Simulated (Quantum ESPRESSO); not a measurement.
# Run report: BaF₂, band-structure run (part 1 of 2)

The run: band-structure run of BaF₂ (P6₃/mmc, 6 atoms in the cell). Method and program: Kohn-Sham DFT of a periodic cell, PBEsol, GBRV 1.5 PBEsol, no spin polarisation (Quantum ESPRESSO 7.5).

The structure derives from a Materials Project entry.

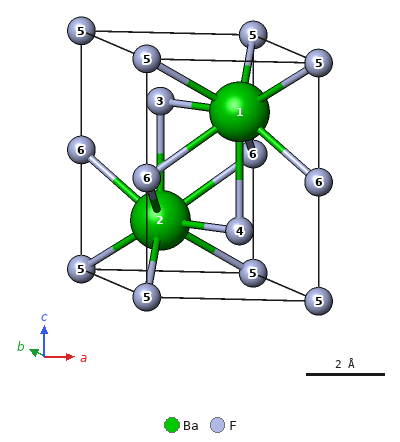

**Figure 1.** The structure as given in the input (ball-and-stick view of the cell of the calculation, seen slightly off an axis; atoms are numbered from 1 in the order of the input). An atom can appear more than once, as a periodic image.

### The input
```
&CONTROL
  calculation = 'scf'
  prefix = 'pwscf'
  outdir = './tmp'
  pseudo_dir = './pseudo'
  tprnfor = .true.
  tstress = .true.
  disk_io = 'low'
/
&SYSTEM
  ibrav = 0
  celldm(1) = 8
  nat = 6
  ntyp = 2
  ecutwfc = 45
  ecutrho = 360
  nbnd = 33
  occupations = 'smearing'
  smearing = 'fd'
  degauss = 0.00367493
/
&ELECTRONS
  conv_thr = 1.2d-09
  electron_maxstep = 120
  mixing_beta = 0.5
/
ATOMIC_SPECIES
Ba   137.3270 ba_pbesol_v1.uspp.F.UPF
F     18.9984 f_pbesol_v1.4.uspp.F.UPF
CELL_PARAMETERS alat
  1.0524334698761   0.0000000000000   0.0000000000000
 -0.5262167349380   0.9114341207211   0.0000000000000
  0.0000000000000   0.0000000000000   1.4684754633972
ATOMIC_POSITIONS crystal
Ba     0.6666666667    0.3333333333    0.7500000000
Ba     0.3333333333    0.6666666667    0.2500000000
F      0.3333333333    0.6666666667    0.7500000000
F      0.6666666667    0.3333333333    0.2500000000
F      0.0000000000    0.0000000000    0.0000000000
F      0.0000000000    0.0000000000    0.5000000000
K_POINTS automatic
7 7 5 0 0 0
```

### File bands.in
```
&CONTROL
  calculation = 'bands'
  prefix = 'pwscf'
  outdir = './tmp'
  pseudo_dir = './pseudo'
  disk_io = 'low'
  verbosity = 'high'
/
&SYSTEM
  ibrav = 0
  celldm(1) = 8
  nat = 6
  ntyp = 2
  ecutwfc = 45
  ecutrho = 360
  nbnd = 33
  occupations = 'smearing'
  smearing = 'fd'
  degauss = 0.00367493
/
&ELECTRONS
  conv_thr = 1d-08
  electron_maxstep = 120
  mixing_beta = 0.5
  diago_full_acc = .true.
  startingwfc = 'random'
/
ATOMIC_SPECIES
Ba   137.3270 ba_pbesol_v1.uspp.F.UPF
F     18.9984 f_pbesol_v1.4.uspp.F.UPF
CELL_PARAMETERS alat
  1.0524334698761   0.0000000000000   0.0000000000000
 -0.5262167349380   0.9114341207211   0.0000000000000
  0.0000000000000   0.0000000000000   1.4684754633972
ATOMIC_POSITIONS crystal
Ba     0.6666666667    0.3333333333    0.7500000000
Ba     0.3333333333    0.6666666667    0.2500000000
F      0.3333333333    0.6666666667    0.7500000000
F      0.6666666667    0.3333333333    0.2500000000
F      0.0000000000    0.0000000000    0.0000000000
F      0.0000000000    0.0000000000    0.5000000000
K_POINTS crystal
60
 0.0000000000  0.0000000000  0.0000000000 1
 0.0714285714  0.0000000000  0.0000000000 1
 0.1428571429  0.0000000000  0.0000000000 1
 0.2142857143  0.0000000000  0.0000000000 1
 0.2857142857  0.0000000000  0.0000000000 1
 0.3571428571  0.0000000000  0.0000000000 1
 0.4285714286  0.0000000000  0.0000000000 1
 0.5000000000  0.0000000000  0.0000000000 1
 0.4583333333  0.0833333333  0.0000000000 1
 0.4166666667  0.1666666667  0.0000000000 1
 0.3750000000  0.2500000000  0.0000000000 1
 0.3333333333  0.3333333333  0.0000000000 1
 0.2962962963  0.2962962963  0.0000000000 1
 0.2592592593  0.2592592593  0.0000000000 1
 0.2222222222  0.2222222222  0.0000000000 1
 0.1851851852  0.1851851852  0.0000000000 1
 0.1481481481  0.1481481481  0.0000000000 1
 0.1111111111  0.1111111111  0.0000000000 1
 0.0740740741  0.0740740741  0.0000000000 1
 0.0370370370  0.0370370370  0.0000000000 1
 0.0000000000  0.0000000000  0.0000000000 1
 0.0000000000  0.0000000000  0.1250000000 1
 0.0000000000  0.0000000000  0.2500000000 1
 0.0000000000  0.0000000000  0.3750000000 1
 0.0000000000  0.0000000000  0.5000000000 1
 0.0625000000  0.0000000000  0.5000000000 1
 0.1250000000  0.0000000000  0.5000000000 1
 0.1875000000  0.0000000000  0.5000000000 1
 0.2500000000  0.0000000000  0.5000000000 1
 0.3125000000  0.0000000000  0.5000000000 1
 0.3750000000  0.0000000000  0.5000000000 1
 0.4375000000  0.0000000000  0.5000000000 1
 0.5000000000  0.0000000000  0.5000000000 1
 0.4583333333  0.0833333333  0.5000000000 1
 0.4166666667  0.1666666667  0.5000000000 1
 0.3750000000  0.2500000000  0.5000000000 1
 0.3333333333  0.3333333333  0.5000000000 1
 0.3030303030  0.3030303030  0.5000000000 1
 0.2727272727  0.2727272727  0.5000000000 1
 0.2424242424  0.2424242424  0.5000000000 1
 0.2121212121  0.2121212121  0.5000000000 1
 0.1818181818  0.1818181818  0.5000000000 1
 0.1515151515  0.1515151515  0.5000000000 1
 0.1212121212  0.1212121212  0.5000000000 1
 0.0909090909  0.0909090909  0.5000000000 1
 0.0606060606  0.0606060606  0.5000000000 1
 0.0303030303  0.0303030303  0.5000000000 1
 0.0000000000  0.0000000000  0.5000000000 1
 0.5000000000  0.0000000000  0.5000000000 1
 0.5000000000  0.0000000000  0.4000000000 1
 0.5000000000  0.0000000000  0.3000000000 1
 0.5000000000  0.0000000000  0.2000000000 1
 0.5000000000  0.0000000000  0.1000000000 1
 0.5000000000  0.0000000000  0.0000000000 1
 0.3333333333  0.3333333333  0.0000000000 1
 0.3333333333  0.3333333333  0.1000000000 1
 0.3333333333  0.3333333333  0.2000000000 1
 0.3333333333  0.3333333333  0.3000000000 1
 0.3333333333  0.3333333333  0.4000000000 1
 0.3333333333  0.3333333333  0.5000000000 1
```

Machine: 2 threads of Intel Xeon (Granite Rapids), 128 GiB of memory available, shared host.

Command:
```bash
OMP_NUM_THREADS=1 mpirun -n 2 pw.x -nk 2 -in pw.in > pw.out
OMP_NUM_THREADS=1 mpirun -n 2 pw.x -nk 2 -in bands.in > bands.out
```

### Log
```
This program is part of the open-source Quantum ESPRESSO suite
     for quantum simulation of materials; please cite
         "P. Giannozzi et al., J. Phys.:Condens. Matter 21 395502 (2009);
         "P. Giannozzi et al., J. Phys.:Condens. Matter 29 465901 (2017);
         "P. Giannozzi et al., J. Chem. Phys. 152 154105 (2020);
          URL
     in publications or presentations arising from this work. More details at

     Message from routine setup:
     using ibrav=0 with symmetry is DISCOURAGED, use correct ibrav instead

     K-points division:     npool     =       2
     Subspace diagonalization in iterative solution of the eigenvalue problem:
     a serial algorithm will be used

     G-vector sticks info
     --------------------
     sticks:   dense  smooth     PW     G-vecs:    dense   smooth      PW
     Sum        1765     871    253                83207    29277    4575

     Using Slab Decomposition

     bravais-lattice index     =            0
     lattice parameter (alat)  =       8.0000  a.u.
     unit-cell volume          =     721.2014 (a.u.)^3
     number of atoms/cell      =            6
     number of atomic types    =            2
     number of electrons       =        48.00
     number of Kohn-Sham states=           33
     kinetic-energy cutoff     =      45.0000  Ry
     charge density cutoff     =     360.0000  Ry
     scf convergence threshold =      1.2E-09
     mixing beta               =       0.5000
     number of iterations used =            8  plain     mixing
     Exchange-correlation= SLA  PW   PSX  PSC
                           (   1   4  10   8   0   0   0)

     celldm(1)=   8.000000  celldm(2)=   0.000000  celldm(3)=   0.000000
     celldm(4)=   0.000000  celldm(5)=   0.000000  celldm(6)=   0.000000

     crystal axes: (cart. coord. in units of alat)
               a(1) = (   1.052433   0.000000   0.000000 )
               a(2) = (  -0.526217   0.911434   0.000000 )
               a(3) = (   0.000000   0.000000   1.468475 )

     reciprocal axes: (cart. coord. in units 2 pi/alat)
               b(1) = (  0.950179  0.548586 -0.000000 )
               b(2) = (  0.000000  1.097172  0.000000 )
               b(3) = (  0.000000 -0.000000  0.680978 )

     PseudoPot. # 1 for Ba read from file:
     ba_pbesol_v1.uspp.F.UPF
     Pseudo is Ultrasoft + core correction, Zval = 10.0
     Generated by new atomic code, or converted to UPF format
     Using radial grid of  907 points,  7 beta functions with:
                l(1) =   0
                l(2) =   0
                l(3) =   1
                l(4) =   1
                l(5) =   2
                l(6) =   2
                l(7) =   3
     Q(r) pseudized with  6 coefficients,  rinner =    1.700   1.700   1.700
                                                       1.700   1.700   1.700
                                                       1.700

     PseudoPot. # 2 for F  read from file:
     f_pbesol_v1.4.uspp.F.UPF
     Pseudo is Ultrasoft, Zval =  7.0
     Generated by new atomic code, or converted to UPF format
     Using radial grid of  799 points,  4 beta functions with:
                l(1) =   0
                l(2) =   0
                l(3) =   1
                l(4) =   1
     Q(r) pseudized with  8 coefficients,  rinner =    0.950   0.950   0.950

     atomic species   valence    mass     pseudopotential
     Ba               10.00   137.32700     Ba( 1.00)
     F                 7.00    18.99840     F ( 1.00)

     24 Sym. Ops., with inversion, found (12 have fractional translation)

   Cartesian axes

     site n.     atom                  positions (alat units)
         1        Ba     tau(   1) = (   0.5262167   0.3038114   1.1013566  )
         2        Ba     tau(   2) = (  -0.0000000   0.6076227   0.3671189  )
         3        F      tau(   3) = (  -0.0000000   0.6076227   1.1013566  )
         4        F      tau(   4) = (   0.5262167   0.3038114   0.3671189  )
         5        F      tau(   5) = (   0.0000000   0.0000000   0.0000000  )
         6        F      tau(   6) = (   0.0000000   0.0000000   0.7342377  )

     number of k points=    24  Fermi-Dirac smearing, width (Ry)=  0.0037
                       cart. coord. in units 2pi/alat
        k(    1) = (   0.0000000   0.0000000   0.0000000), wk =   0.0081633
        k(    2) = (   0.0000000   0.0000000   0.1361957), wk =   0.0163265
        k(    3) = (   0.0000000   0.0000000   0.2723913), wk =   0.0163265
        k(    4) = (   0.0000000   0.1567389   0.0000000), wk =   0.0489796
        k(    5) = (   0.0000000   0.1567389   0.1361957), wk =   0.0979592
        k(    6) = (   0.0000000   0.1567389   0.2723913), wk =   0.0979592
        k(    7) = (   0.0000000   0.3134777   0.0000000), wk =   0.0489796
        k(    8) = (   0.0000000   0.3134777   0.1361957), wk =   0.0979592
        k(    9) = (   0.0000000   0.3134777   0.2723913), wk =   0.0979592
        k(   10) = (   0.0000000   0.4702166   0.0000000), wk =   0.0489796
        k(   11) = (   0.0000000   0.4702166   0.1361957), wk =   0.0979592
        k(   12) = (   0.0000000   0.4702166   0.2723913), wk =   0.0979592
        k(   13) = (   0.1357398   0.2351083   0.0000000), wk =   0.0489796
        k(   14) = (   0.1357398   0.2351083   0.1361957), wk =   0.0979592
        k(   15) = (   0.1357398   0.2351083   0.2723913), wk =   0.0979592
        k(   16) = (   0.1357398   0.3918471   0.0000000), wk =   0.0979592
        k(   17) = (   0.1357398   0.3918471   0.1361957), wk =   0.1959184
        k(   18) = (   0.1357398   0.3918471   0.2723913), wk =   0.1959184
        k(   19) = (   0.1357398   0.5485860   0.0000000), wk =   0.0489796
        k(   20) = (   0.1357398   0.5485860   0.1361957), wk =   0.0979592
        k(   21) = (   0.1357398   0.5485860   0.2723913), wk =   0.0979592
        k(   22) = (   0.2714797   0.4702166   0.0000000), wk =   0.0489796
        k(   23) = (   0.2714797   0.4702166   0.1361957), wk =   0.0979592
        k(   24) = (   0.2714797   0.4702166   0.2723913), wk =   0.0979592

     Dense  grid:    83207 G-vectors     FFT dimensions: (  54,  54,  72)

     Smooth grid:    29277 G-vectors     FFT dimensions: (  36,  36,  54)

     Initial potential from superposition of free atoms

     starting charge      47.9724, renormalised to      48.0000

     negative rho (up, down):  1.927E-01 0.000E+00
     Starting wfcs are   42 randomized atomic wfcs

     Self-consistent Calculation

     iteration #  1     ecut=    45.00 Ry     beta= 0.50
     Davidson diagonalization with overlap
     ethr =  1.00E-02,  avg # of iterations =  2.0

     negative rho (up, down):  1.868E-01 0.000E+00

     total energy              =    -335.17350674 Ry
     estimated scf accuracy    <       0.69793362 Ry

     iteration #  2     ecut=    45.00 Ry     beta= 0.50
     Davidson diagonalization with overlap
     ethr =  1.45E-03,  avg # of iterations =  2.0

     negative rho (up, down):  1.846E-01 0.000E+00

     total energy              =    -335.37988353 Ry
     estimated scf accuracy    <       0.22101532 Ry

     iteration #  3     ecut=    45.00 Ry     beta= 0.50
     Davidson diagonalization with overlap
     ethr =  4.60E-04,  avg # of iterations =  2.0

     negative rho (up, down):  1.811E-01 0.000E+00

     total energy              =    -335.41825092 Ry
     estimated scf accuracy    <       0.00740427 Ry

     iteration #  4     ecut=    45.00 Ry     beta= 0.50
     Davidson diagonalization with overlap
     ethr =  1.54E-05,  avg # of iterations =  6.0

     negative rho (up, down):  1.808E-01 0.000E+00

     total energy              =    -335.41888879 Ry
     estimated scf accuracy    <       0.00112947 Ry

     iteration #  5     ecut=    45.00 Ry     beta= 0.50
     Davidson diagonalization with overlap
     ethr =  2.35E-06,  avg # of iterations =  4.4

     negative rho (up, down):  1.807E-01 0.000E+00

     total energy              =    -335.41902788 Ry
     estimated scf accuracy    <       0.00009011 Ry

     iteration #  6     ecut=    45.00 Ry     beta= 0.50
     Davidson diagonalization with overlap
     ethr =  1.88E-07,  avg # of iterations =  2.0

     negative rho (up, down):  1.805E-01 0.000E+00

     total energy              =    -335.41905710 Ry
     estimated scf accuracy    <       0.00001323 Ry

     iteration #  7     ecut=    45.00 Ry     beta= 0.50
     Davidson diagonalization with overlap
     ethr =  2.76E-08,  avg # of iterations =  2.0

     negative rho (up, down):  1.804E-01 0.000E+00

     total energy              =    -335.41906002 Ry
     estimated scf accuracy    <       0.00000093 Ry

     iteration #  8     ecut=    45.00 Ry     beta= 0.50
     Davidson diagonalization with overlap
     ethr =  1.93E-09,  avg # of iterations =  2.0

     negative rho (up, down):  1.804E-01 0.000E+00

     total energy              =    -335.41906005 Ry
     estimated scf accuracy    <       0.00000008 Ry

     iteration #  9     ecut=    45.00 Ry     beta= 0.50
     Davidson diagonalization with overlap
     ethr =  1.70E-10,  avg # of iterations =  2.0

     negative rho (up, down):  1.804E-01 0.000E+00

     End of self-consistent calculation

          k = 0.0000 0.0000 0.0000 (  3655 PWs)   bands (ev):
```

Run time: the PBEsol band structure behind this (6 atoms in its input) took 51 s (wall time) on 2 MPI ranks of Intel Xeon 6975P-C (Granite Rapids). The machine was shared with other jobs, which can slow a run.
